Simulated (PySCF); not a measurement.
# NO (nitric oxide): UBHLYP/def2-TZVPPD

What is the energy change on altering one bond length of NO (nitric oxide) at UBHLYP/def2-TZVPPD? The job is set up through a Python script.

The calculation is run with PySCF 2.14.0.

5 further runs of the same task are left out: 2 that didn't finish, 3 set aside as unsound or not needed.

**What was measured.**

From NIST CCCBDB, for the gas: dipole moment 0.15 D.

The runs below are set against these values where they give the same quantity.

## 1. The molecule

NO has 2 atoms, charge 0, and is taken as a doublet. As SMILES, `[N]=O`. Geometry: relaxed at PBE0-D4/def2-TZVP.

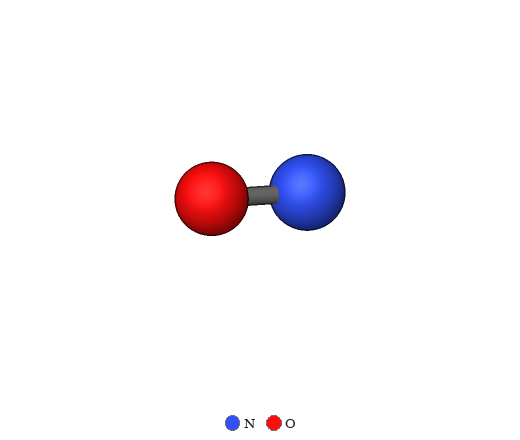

Viewed from a chosen angle; nitrogen blue, oxygen red.

## 2. The energy at UBHLYP/def2-TZVPPD

Contents of calc.py:

```python
from pyscf import gto, dft

system = gto.Mole()
system.atom = '''
N       -0.483620       0.177030      -0.243990
O        0.483620      -0.177030       0.243990
'''
system.charge = 0
system.basis = 'def2-tzvppd'
system.verbose = 3
system.max_memory = 1860
system.spin = 1
system.build()

ks = dft.UKS(system, xc='bhandhlyp')
ks.conv_tol = 1e-10
ks.grids.level = 5
ks.kernel()
if not ks.converged:
    ks = ks.newton().run(ks.mo_coeff, ks.mo_occ)

etot = ks.e_tot
print('Final energy', etot)
```

Started as:

```sh
OMP_NUM_THREADS=1 python calc.py
```

Log:

```text
WARN: HOMO -0.106166276522011 >= LUMO -0.106166276522012

converged SCF energy = -129.879613169495  <S^2> = 0.75619824  2S+1 = 2.0061887
Final energy -129.87961316949483
```

Wall time 8.1 s (1 thread of Arm Neoverse V2, shared host); peak memory 0.36 GiB.

## 3. The distorted shape at the same level

Contents of input.py:

```python
from pyscf import gto, dft

mol = gto.Mole()
mol.atom = '''
N     -2.376236     0.869826    -1.198829
O      0.913909    -0.334538     0.461074
'''
mol.max_memory = 1860
mol.unit = 'bohr'
mol.verbose = 3
mol.spin = 1
mol.basis = 'def2-tzvppd'
mol.build()

ks = dft.UKS(mol)
ks.xc = 'bhandhlyp'
ks.conv_tol = 1e-10
ks.grids.level = 5
ks.kernel()
if not ks.converged:
    ks = ks.newton().run(ks.mo_coeff, ks.mo_occ)

e_final = ks.e_tot
print('E(%s) = %.9f' % ('BHLYP', e_final))
```

Started as:

```sh
OMP_NUM_THREADS=1 python input.py
```

Log:

```text
WARN: HOMO -0.197261498146404 >= LUMO -0.197261498146409

converged SCF energy = -129.67936516479  <S^2> = 2.4613418  2S+1 = 3.2932305
E(BHLYP) = -129.679365165
```

Wall time 11 s (1 thread of Arm Neoverse V2, shared host); peak memory 0.36 GiB.

## 4. Outcome

Level: UBHLYP/def2-TZVPPD.

```
                                                         quantity          value
                                        first shape: total energy  -129.87961 Eh
                                       first shape: dipole moment         0.01 D
                  first shape: HOMO energy (highest over α and β)       -8.25 eV
                   first shape: LUMO energy (lowest over α and β)       -1.17 eV
                                                first shape: ⟨S²⟩          0.756
                                    distorted shape: total energy  -129.67937 Eh
                                   distorted shape: dipole moment         0.50 D
              distorted shape: HOMO energy (highest over α and β)      -11.01 eV
               distorted shape: LUMO energy (lowest over α and β)       -2.38 eV
                                            distorted shape: ⟨S²⟩          2.461
energy change with the N1–O2 bond stretched from 1.140 to 2.052 Å       5.449 eV
```

What this shows: With the N1–O2 bond stretched from 1.140 to 2.052 Å the energy rises by 5.45 eV (126 kcal/mol). The first shape isn't relaxed at this level, so the change isn't measured from a minimum. The measured dipole moment is 0.15 D (NIST CCCBDB); the computed value is 0.14 D (92 %) too low. ⟨S²⟩ (distorted shape) is 2.46 where a pure doublet has 0.75: the reference is spin-contaminated.
